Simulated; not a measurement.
**Single-point calculation, with input and output: HF**

System: HF.
Method: RKS r2SCAN-D4/def2-TZVPP.

The geometry comes from this level: PBE0-D4/def2-TZVP.

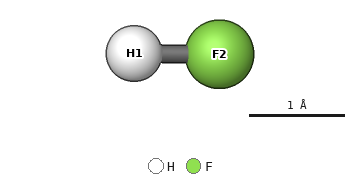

Figure 1. The input geometry (ball-and-stick view, seen at a tilt; atoms are numbered from 1 in the order of the input).

Input:
```yaml
crystal:
  periodic: [false, false, false]
  atoms:
    - {symbol: H, position_ang: [1.563956, 0.909049, 1.077650]}
    - {symbol: F, position_ang: [1.284947, 1.592464, 1.626784]}
basis:
  gaussian: {orbitals: def2-TZVPP}
hamiltonian: {xc: r2scan, dispersion: d4}
```

Launched with:
```bash
dft run in.yaml --threads 4 --pin off --events-out ev --progress --plain --max-ram 9574MiB
```

Log:
```
Functional definition: r2SCAN
  name "r2SCAN"
  cite "Furness, Kaplan, Ning, Perdew & Sun, J. Phys. Chem. Lett. 11, 8208 (2020) doi:10.1021/acs.jpclett.0c02405"
  cite "Furness, Kaplan, Ning, Perdew & Sun, J. Phys. Chem. Lett. 11, 9248 (2020) doi:10.1021/acs.jpclett.0c03077"
  parent r2scan
  parameter k0 = 0.174
  parameter k1 = 0.065
  parameter a1 = 4.9479
  exchange = r2scan_x(k0 = k0, k1 = k1, a1 = a1)
  correlation = r2scan_c
215 factors; their error is unknown
mean field evaluation 1: about -2731.7917 eV, gradient 3.4e1 eV
mean field evaluation 2: about -2729.4034 eV, gradient 5.5e1 eV
mean field evaluation 4: about -2733.2936 eV, gradient 3.1e-1 eV
mean field evaluation 8: about -2733.2926 eV, gradient 1.3e-3 eV
mean field -2733.29261762 eV, -100.4466510054 hartree, gradient 6.5e-6 eV, S^2 0.000000; 0 other end points of the search recorded, 0 dependent functions left out
reference -2733.29262080 eV, -100.4466511222 hartree; 5, 5 occupied and 40, 40 virtual orbitals, 215 factors
Total energy: -2733.29307834 eV, -100.4466679362 hartree
```

Results in brief:

| quantity | value |
| --- | --- |
| outcome | converged |
| total energy | −2733.2931 eV |
| mean-field energy | −2733.2926 eV |
| dispersion energy | −0.0005 eV |
| SCF solution under orbital rotations | stable |
| hardware | 4 threads of Intel Xeon @ 2.70GHz, 180 GiB of memory available, shared host |
| peak memory | 0.45 GiB |

The r2SCAN-D4/def2-TZVPP run behind this (2 atoms in its input) took 0.3 s of wall time on 4 threads of Intel Xeon at 2.7 GHz. The machine was shared, so the time is rough. The program was a development build.
